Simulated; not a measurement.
**Ta₆HCN₆: single-point calculation**

- system: Ta₆HCN₆ (slab, 14 atoms in the cell)
- method: DFT, PBEsol, plane waves, PAW, no spin polarisation

The structure derives from an entry of the Crystallography Open Database. Figures and captions count atoms from 1; the log counts them from 0 in places.

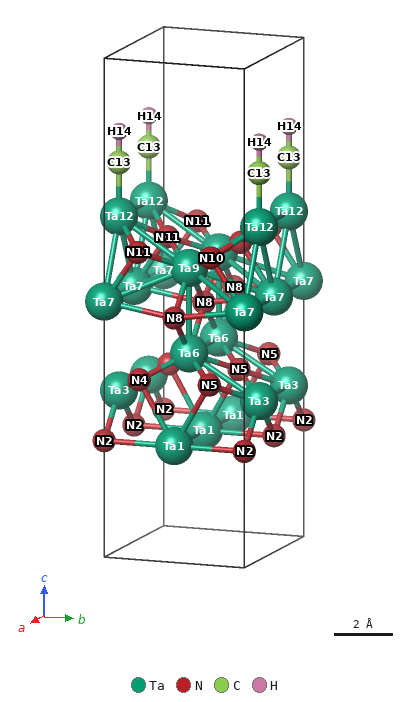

*The structure as given in the input (ball-and-stick view of the 2 × 1 repeat of the cell, with the vacuum cut short, seen slightly off an axis; atoms are numbered from 1 in the order of the input). An atom can appear more than once, as a periodic image.*

**Input**
```yaml
crystal:
  lattice:
    - [2.9035873909, 0.0, 0.0]
    - [0.0, 5.2050894151, 0.0]
    - [0.0, 0.0, 27.6128994374]
  atoms:
    - { symbol: Ta, position: [0.0, 0.5, 0.307827145] }
    - { symbol: "N", position: [0.0, 0.0, 0.307827145] }
    - { symbol: Ta, position: [0.5, 0.0, 0.3622430129] }
    - { symbol: "N", position: [0.0, 0.25, 0.3894509469] }
    - { symbol: "N", position: [0.0, 0.75, 0.3894509469] }
    - { symbol: Ta, position: [0.5, 0.5, 0.4166588808] }
    - { symbol: Ta, position: [0.0, 0.0, 0.4864173947] }
    - { symbol: "N", position: [0.0, 0.5, 0.4720276621] }
    - { symbol: Ta, position: [0.5, 0.5, 0.5262483435] }
    - { symbol: "N", position: [0.0, 0.7611483492, 0.5527568934] }
    - { symbol: "N", position: [0.0, 0.2388516508, 0.5527568934] }
    - { symbol: Ta, position: [0.5, 0.0, 0.5856601821] }
    - { symbol: C, position: [0.5, 0.0, 0.6549447604] }
    - { symbol: H, position: [0.5, 0.0, 0.6946590643] }
basis:
  ecutwfc: 420
kpoints:
  mp_grid: { grid: [3, 2, 1] }
hamiltonian:
  xc: pbesol
scf:
  occupations: { method: gaussian, width: 0.1 }
output:
  forces: true
  eigenvalues: true
efield:
  axis: 3
  dipole_correction: true
  ramp_width: 0.04
```

Launched with:
```bash
dft run input.yaml --threads 2 --pin off --max-ram 5120MiB --backend cpu --events-out ev --progress --plain --runs-dir out
```

**Log**
```
Engine: dft, aarch64-unknown-linux-gnu
Pseudopotentials: kind: paw
Pseudopotential: Ta, paw, valence charge 13, recommended cutoff 420 eV (normal), Ta.paw
Pseudopotential: N, paw, valence charge 5, recommended cutoff 420 eV (normal), N.paw
Pseudopotential: C, paw, valence charge 4, recommended cutoff 420 eV (normal), C.paw
Pseudopotential: H, paw, valence charge 1, recommended cutoff 420 eV (normal), H.paw
Functional definition: PBEsol
  exchange = pbesol_x
  correlation = pbesol_c
Crystal: 14 atoms, lattice volume = 417.326 Å³
Basis set: ecut = 420 eV, 8065 PW (Γ), exchange–correlation on 40×72×384 points (8 copies of the dense FFT grid, shifted against one another)
Bands: 71, of which v1, the nominal top of the filled ones, is band 57 counted from 1 (56 counted from 0)
Symmetry: 4 space group operations
Space group: Pmm2 (ITA 25), of the structure as read, at distance tolerance 7.5e-5 Å
k-points: 4 of 6
Non-local potential: Ta, projectors of the file, l = 0: 3, l = 1: 2, l = 2: 2, l = 3: 1
Non-local potential: N, projectors of the file, l = 0: 2, l = 1: 2, l = 2: 1
Non-local potential: C, projectors of the file, l = 0: 2, l = 1: 2, l = 2: 1
Non-local potential: H, projectors of the file, l = 0: 2, l = 1: 1
PAW form: soft (Blöchl's): semilocal exchange-correlation on the pseudo side does not see the compensation charge
PAW frozen core: Ta, regenerated for the run's functional, and the local potential with it (the file was generated under x = pbe(κ = 0.804, μ = 0.2195149727645171), c = pbe(β = 0.06672455060314922))
PAW frozen core: N, regenerated for the run's functional, and the local potential with it (the file was generated under x = pbe(κ = 0.804, μ = 0.2195149727645171), c = pbe(β = 0.06672455060314922))
PAW frozen core: C, regenerated for the run's functional, and the local potential with it (the file was generated under x = pbe(κ = 0.804, μ = 0.2195149727645171), c = pbe(β = 0.06672455060314922))
PAW one-centre angular grid: Ta, 590 points (default); XC on 64 Gauss nodes
PAW one-centre angular grid: N, 110 points (default); XC on 64 Gauss nodes
PAW one-centre angular grid: C, 110 points (default); XC on 64 Gauss nodes
PAW one-centre angular grid: H, 110 points (default); XC on 64 Gauss nodes
Initial density: superposition of atomic densities (neutral atoms: chi_scale 0, normalization atom), corrected by the library's trained network
Initial wavefunctions: pseudopotential atomic-orbital guess
Functional: x = pbesol(κ = 0.804, μ = 0.12345679012345678), c = pbesol(β = 0.046)
SCF iter   1: F=—  HF=-61376.874993 eV  |F-HF|=—  |Δ(HF+E_count)|=         —  Δρ=1.64e-2  dr2=2.77e1  ethr=1.77e-3  p=0.067 e·Å  D=2.92e-2 V/Å  ΔV_dip=-0.81 eV  dr2_dipole=1.15e1  V_vac-E_F(+/−)=4.68/5.48 eV  ⟨swp⟩=8.8  Hψ=1457  notcnv=0
efield: sawtooth ramp at fractional position 0.9812 (placed from the atoms, in the widest stretch of the axis that holds none; the zero of the levels goes with the place), width 0.0400; the density the first Hamiltonian is built on has a dipole p = 0.067 e·Å; the dipole correction subtracts the counter field D = 2.92e-2 V/Å, which shifts the + side's vacuum level by -0.81 eV against the − side's; the planar-averaged density in the ramp window peaks in size at 1.3e-5 e/Å³
preconditioner: auto → LDOS  [insulator: Δε(μ)=0.214 eV  Ē_g=8.681 eV  σ=0.100 eV  W_gap=0.87  n_scr=58 (ndim 8)  ℏωp=14.7 eV  f_vac=0.566  D(μ)=1.61/eV (n_scr^D=6)  ε∞_Penn≈3.8  β→1.0]
SCF iter   2: F=—  HF=-61377.557075 eV  |F-HF|=—  |Δ(HF+E_count)|=   6.82e-1  Δρ=2.87e-2  dr2=9.51e1  ethr=1.77e-3  p=-0.111 e·Å  D=-4.81e-2 V/Å  ΔV_dip=1.33 eV  dr2_dipole=5.00e1  V_vac-E_F(+/−)=5.09/3.76 eV  ⟨swp⟩=4.2  Hψ=489  notcnv=0  defer=26  recentre
SCF iter   3: F=—  HF=-61376.164805 eV  |F-HF|=—  |Δ(HF+E_count)|=    1.39e0  Δρ=8.35e-3  dr2=6.61e0  ethr=1.77e-3  p=0.028 e·Å  D=1.23e-2 V/Å  ΔV_dip=-0.34 eV  dr2_dipole=3.13e0  V_vac-E_F(+/−)=4.67/5.01 eV  ⟨swp⟩=3.5  Hψ=510  notcnv=0  defer=15
SCF iter   4: F=—  HF=-61375.993634 eV  |F-HF|=—  |Δ(HF+E_count)|=   1.71e-1  Δρ=4.20e-3  dr2=5.09e-1  ethr=1.77e-3  p=-0.011 e·Å  D=-4.93e-3 V/Å  ΔV_dip=0.14 eV  dr2_dipole=2.25e-1  V_vac-E_F(+/−)=5.00/4.86 eV  ⟨swp⟩=2.0  Hψ=310  notcnv=0  defer=19
SCF iter   5: F=—  HF=-61375.986034 eV  |F-HF|=—  |Δ(HF+E_count)|=   7.60e-3  Δρ=1.95e-3  dr2=4.52e-2  ethr=4.51e-4  p=-0.010 e·Å  D=-4.28e-3 V/Å  ΔV_dip=0.12 eV  dr2_dipole=1.67e-2  V_vac-E_F(+/−)=4.94/4.82 eV  ⟨swp⟩=1.0  Hψ=290  notcnv=0  defer=25
SCF iter   6: F=—  HF=-61375.985653 eV  |F-HF|=—  |Δ(HF+E_count)|=   3.81e-4  Δρ=1.02e-3  dr2=7.29e-2  ethr=4.00e-5  p=-0.008 e·Å  D=-3.30e-3 V/Å  ΔV_dip=0.09 eV  dr2_dipole=3.99e-2  V_vac-E_F(+/−)=4.90/4.81 eV  ⟨swp⟩=2.0  Hψ=301  notcnv=0  defer=25
SCF iter   7: F=—  HF=-61375.985722 eV  |F-HF|=—  |Δ(HF+E_count)|=   6.87e-5  Δρ=1.07e-3  dr2=4.52e-2  ethr=4.00e-5  p=-0.013 e·Å  D=-5.68e-3 V/Å  ΔV_dip=0.16 eV  dr2_dipole=2.32e-2  V_vac-E_F(+/−)=4.92/4.76 eV  ⟨swp⟩=1.0  Hψ=257  notcnv=0  defer=25
SCF iter   8: F=—  HF=-61375.985439 eV  |F-HF|=—  |Δ(HF+E_count)|=   2.83e-4  Δρ=6.95e-4  dr2=2.09e-2  ethr=4.00e-5  p=-0.014 e·Å  D=-6.16e-3 V/Å  ΔV_dip=0.17 eV  dr2_dipole=1.08e-2  V_vac-E_F(+/−)=4.92/4.75 eV  ⟨swp⟩=1.0  Hψ=257  notcnv=0  defer=25
SCF iter   9: F=—  HF=-61375.985476 eV  |F-HF|=—  |Δ(HF+E_count)|=   3.70e-5  Δρ=2.35e-4  dr2=7.94e-4  ethr=1.85e-5  p=-0.016 e·Å  D=-6.73e-3 V/Å  ΔV_dip=0.19 eV  dr2_dipole=3.50e-4  V_vac-E_F(+/−)=4.91/4.73 eV  ⟨swp⟩=1.0  Hψ=257  notcnv=0  defer=25
SCF iter  10: F=—  HF=-61375.985525 eV  |F-HF|=—  |Δ(HF+E_count)|=   4.86e-5  Δρ=1.44e-4  dr2=8.83e-5  ethr=7.02e-7  p=-0.016 e·Å  D=-7.01e-3 V/Å  ΔV_dip=0.19 eV  dr2_dipole=4.14e-6  V_vac-E_F(+/−)=4.91/4.72 eV  ⟨swp⟩=2.0  Hψ=298  notcnv=0  defer=25
SCF iter  11: F=—  HF=-61375.985937 eV  |F-HF|=—  |Δ(HF+E_count)|=   4.12e-4  Δρ=8.81e-5  dr2=2.48e-4  ethr=7.81e-8  p=-0.016 e·Å  D=-7.09e-3 V/Å  ΔV_dip=0.20 eV  dr2_dipole=1.25e-4  V_vac-E_F(+/−)=4.91/4.72 eV  ⟨swp⟩=2.0  Hψ=314  notcnv=0  defer=25
SCF iter  12: F=—  HF=-61375.985947 eV  |F-HF|=—  |Δ(HF+E_count)|=   1.07e-5  Δρ=4.04e-5  dr2=1.64e-5  ethr=7.81e-8  p=-0.017 e·Å  D=-7.16e-3 V/Å  ΔV_dip=0.20 eV  dr2_dipole=6.80e-6  V_vac-E_F(+/−)=4.91/4.72 eV  ⟨swp⟩=1.0  Hψ=257  notcnv=0  defer=25
SCF iter  13: F=—  HF=-61375.985954 eV  |F-HF|=—  |Δ(HF+E_count)|=   6.86e-6  Δρ=1.93e-5  dr2=3.63e-6  ethr=1.45e-8  p=-0.017 e·Å  D=-7.16e-3 V/Å  ΔV_dip=0.20 eV  dr2_dipole=9.09e-7  V_vac-E_F(+/−)=4.91/4.72 eV  ⟨swp⟩=1.8  Hψ=270  notcnv=0  defer=25
SCF iter  14: F=—  HF=-61375.985956 eV  |F-HF|=—  |Δ(HF+E_count)|=   1.85e-6  Δρ=9.07e-6  dr2=3.47e-7  ethr=3.21e-9  p=-0.016 e·Å  D=-7.13e-3 V/Å  ΔV_dip=0.20 eV  dr2_dipole=8.95e-9  V_vac-E_F(+/−)=4.91/4.72 eV  ⟨swp⟩=2.0  Hψ=339  notcnv=0  defer=25
SCF iter  15: F=-61375.985957 eV  HF=-61375.985957 eV  |F-HF|=2.47e-7  |Δ(HF+E_count)|=   5.41e-7  Δρ=4.37e-6  dr2=9.21e-8  ethr=8.85e-11  p=-0.016 e·Å  D=-7.12e-3 V/Å  ΔV_dip=0.20 eV  dr2_dipole=1.76e-10  V_vac-E_F(+/−)=4.91/4.72 eV  ⟨swp⟩=18.2  Hψ=1514  notcnv=0
SCF 1 converged in 15 iterations: F = -61375.985957 eV  dr2 = 9.21e-8
  greatest PAW one-centre occupation: 1.000 electrons in one spin orbital (limit 2), on the Ta atom at site 2 (counted from 0), in its partial waves of l = 0
```

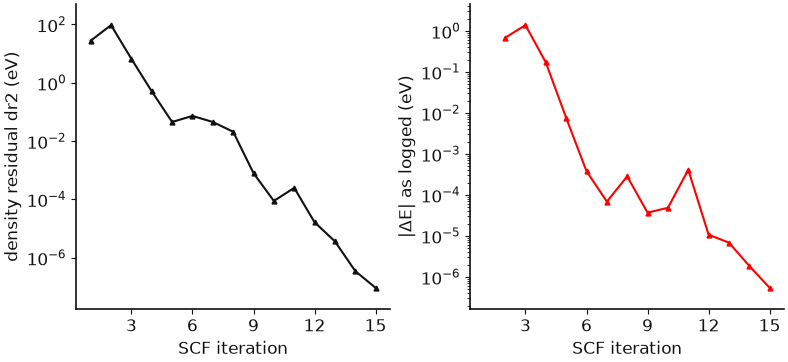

*Convergence of the self-consistent field: density residual dr2 and size of the energy change against the SCF iteration.*

The residual falls unevenly and jumps up by a factor of two or more 2 times on the way down.

```
SCF converged after 15 iterations
Free energy (F): -61375.985957 eV
Harris-Foulkes:  -61375.985957 eV  (|F-HF|=2.47e-7)
Internal energy: -61375.921419 eV  (E = F + TS)
E sigma→0 (E₀):  -61375.953688 eV
Entropy (-TS):   -0.064538 eV (-4.610 meV/atom)
Fermi energy:    3.091596 eV
Dipole field:    D = -0.007131 V/Å  (p = -0.016447 e·Å, saw-weighted, corrected)
Work function:   Φ+ = 4.9134 eV   Φ− = 4.7165 eV
Levels:          The Fermi level and band energies are counted from a zero that moves with the ramp; work functions are not
--- Per-component energies (eV) ---
  E_band       = -2138.543910
  E_kinetic    = 3072.579529
  E_local      = -151185.750921  (includes V_loc(G=0)·N_el)
  E_nonlocal   = 406.393797
  E_hartree    = 74062.544729
  E_xc         = -1710.291512
  E_vxc        = -1742.601686  (∫ρ·V_xc dr)
  E_paw        = -50465.360123  (= ΣΔE_a)
  E_vpaw       = -813.287772  (= ΣTr[D̂ρ^β])
  E_aug_tail   = 0.000329  (compensation charges beyond the density's cutoff)
  E_efield     = 0.000059  (sawtooth field / dipole correction)
  E_vefield    = -1.003963  (∫n·V_field dr)
  E_ewald      = 64442.491122
  E_core_change = 1.471572  (= ΣΔE_core)
  E_smearing   = -0.064538  (= −TS)
  E_closure    = -0.000000  (closes the sum)
  Σ components = -61375.985957   (vs F -61375.985957, Δ=0.00e0)
--- Forces (eV/Å), atoms counted from 1 ---
  atom   1  Ta    -0.00000000    -0.00000000     3.00112686
  atom   2  N      0.00000000    -0.00000000     0.41402758
  atom   3  Ta     0.00000000    -0.00000000    -2.17521952
  atom   4  N     -0.00000000     1.16899463    -0.72248219
  atom   5  N      0.00000000    -1.16899463    -0.72248219
  atom   6  Ta     0.00000000     0.00000000     0.58841313
  atom   7  Ta     0.00000000     0.00000000    -0.26590122
  atom   8  N     -0.00000000     0.00000000     0.05291570
  atom   9  Ta    -0.00000000     0.00000000    -0.33634775
  atom  10  N      0.00000000    -0.05373675     0.30790849
  atom  11  N     -0.00000000     0.05373675     0.30790849
  atom  12  Ta     0.00000000    -0.00000000    -0.29033269
  atom  13  C     -0.00000000    -0.00000000    -0.15074147
  atom  14  H     -0.00000000     0.00000000    -0.00867405
  max |Σ_I F_I| component: 1.19e-4 eV/Å
--- Band table (eV) ---
  k-point 0: bands = ["-65.9075", "-65.8277", "-65.6808", "-65.1180", "-65.0499", "-64.7824", "-32.6966", "-32.6571", "-32.4104", "-32.3893", "-32.3029", "-32.2775", "-32.1386", "-32.0146", "-31.8242", "-31.8173", "-31.6870", "-31.6683", "-31.6564", "-31.4513", "-31.3563", "-31.2894", "-31.1905", "-30.8588", "-14.3130", "-13.6556", "-12.1622", "-11.4495", "-11.3063", "-10.1213", "-7.1369", "-5.9766", "-4.8732", "-4.1716", "-3.4557", "-3.2218", "-2.4839", "-2.2642", "-2.0499", "-1.8318", "-1.8104", "-1.3803", "-1.1254", "-0.9537", "-0.9391", "-0.3174", "-0.2653", "0.6250", "0.7593", "0.8439", "1.0008", "1.7794", "1.8620", "2.1260", "2.1743", "2.6933", "3.0288", "3.7615", "4.0567", "4.6769", "4.8550", "4.9321", "5.1551", "5.2301", "5.3847", "5.4564", "5.7580", "5.8028", "6.0636", "6.1977", "6.5788"]
  k-point 1: bands = ["-65.9072", "-65.8276", "-65.6804", "-65.1184", "-65.0503", "-64.7826", "-32.7315", "-32.5967", "-32.4211", "-32.3377", "-32.2990", "-32.2981", "-32.1361", "-32.0118", "-31.8863", "-31.7550", "-31.7457", "-31.6551", "-31.6550", "-31.4697", "-31.3606", "-31.2845", "-31.1925", "-30.8604", "-13.6912", "-12.8917", "-12.7479", "-12.7092", "-11.4726", "-9.7775", "-7.0897", "-4.7655", "-4.6242", "-3.6947", "-3.1974", "-3.0484", "-2.7149", "-2.5123", "-2.4632", "-2.2645", "-1.8709", "-1.8454", "-1.8147", "-1.4713", "-1.1062", "-0.9284", "-0.7159", "-0.0164", "0.3154", "0.6488", "1.4546", "1.6285", "1.8970", "1.9808", "2.5419", "3.1999", "3.3885", "3.7495", "4.4380", "4.5339", "4.7985", "5.3158", "5.3285", "5.7839", "6.0173", "6.1936", "6.2224", "6.2896", "6.4695", "6.4938", "6.7483"]
  k-point 2: bands = ["-65.8720", "-65.7983", "-65.6448", "-65.0822", "-65.0202", "-64.7480", "-32.8244", "-32.6923", "-32.5772", "-32.5386", "-32.3603", "-32.2410", "-32.2309", "-32.1982", "-32.1499", "-32.0355", "-31.8820", "-31.7457", "-31.6684", "-31.6324", "-31.5871", "-31.4082", "-31.3647", "-31.2166", "-12.6922", "-12.3390", "-12.2821", "-12.1385", "-12.0340", "-9.9283", "-6.4627", "-4.5025", "-4.1797", "-3.8569", "-3.6992", "-3.6859", "-3.1697", "-3.0495", "-2.8836", "-2.7817", "-2.6501", "-2.0362", "-1.1722", "-0.8228", "-0.6122", "-0.2570", "0.0420", "0.1550", "1.0202", "1.4626", "1.5636", "1.8926", "1.9218", "2.5446", "2.5899", "2.9343", "3.0555", "3.5043", "4.0276", "4.3859", "4.5949", "4.6339", "5.1038", "5.5005", "5.5338", "6.1023", "6.4641", "6.6507", "6.8643", "7.0194", "7.0883"]
  k-point 3: bands = ["-65.8717", "-65.7983", "-65.6446", "-65.0826", "-65.0203", "-64.7481", "-32.8229", "-32.6992", "-32.5996", "-32.4911", "-32.3575", "-32.2640", "-32.2202", "-32.2202", "-32.1488", "-32.0230", "-31.8816", "-31.7846", "-31.6697", "-31.6212", "-31.5661", "-31.3862", "-31.3806", "-31.2183", "-12.4960", "-12.4270", "-12.2733", "-12.2004", "-11.9997", "-9.7793", "-6.4540", "-4.4904", "-4.3360", "-4.1462", "-3.8056", "-3.3685", "-3.0642", "-2.8620", "-2.5313", "-2.4651", "-2.4438", "-1.9931", "-1.6482", "-1.4924", "-0.8740", "-0.7033", "-0.3181", "-0.0728", "0.3119", "1.1253", "1.6776", "1.6876", "2.2366", "2.3779", "2.4562", "2.7987", "3.1022", "3.1023", "4.5150", "4.5446", "5.0186", "5.5426", "5.6494", "5.7113", "5.7397", "6.1030", "6.4291", "6.5654", "6.6323", "6.8929", "6.9668"]
```

**Summary**

```csv
quantity,value
outcome,converged
electrons treated,113
free energy,−61375.9860 eV
Fermi energy,3.092 eV
gap on the k-point mesh,none (metallic)
largest force (length of the vector),3.001 eV/Å
hardware,"2 threads of Arm Neoverse V2, 24 GiB of memory available, shared host"
wall time,6.9 s (CPU time 13 s)
peak memory,0.63 GiB
```

**Remarks**

Settings chosen away from the usual ones: kpoints.mp_grid.grid set to [3, 2, 1] (from [10, 6, 1]). These settings are looser than, or depart from, a standard set-up, so the numbers are not reference values for this system. Spin–orbit coupling is left out, which matters for Ta. The cell holds an odd number of electrons but the run has no spin polarisation, so a band is left half filled.
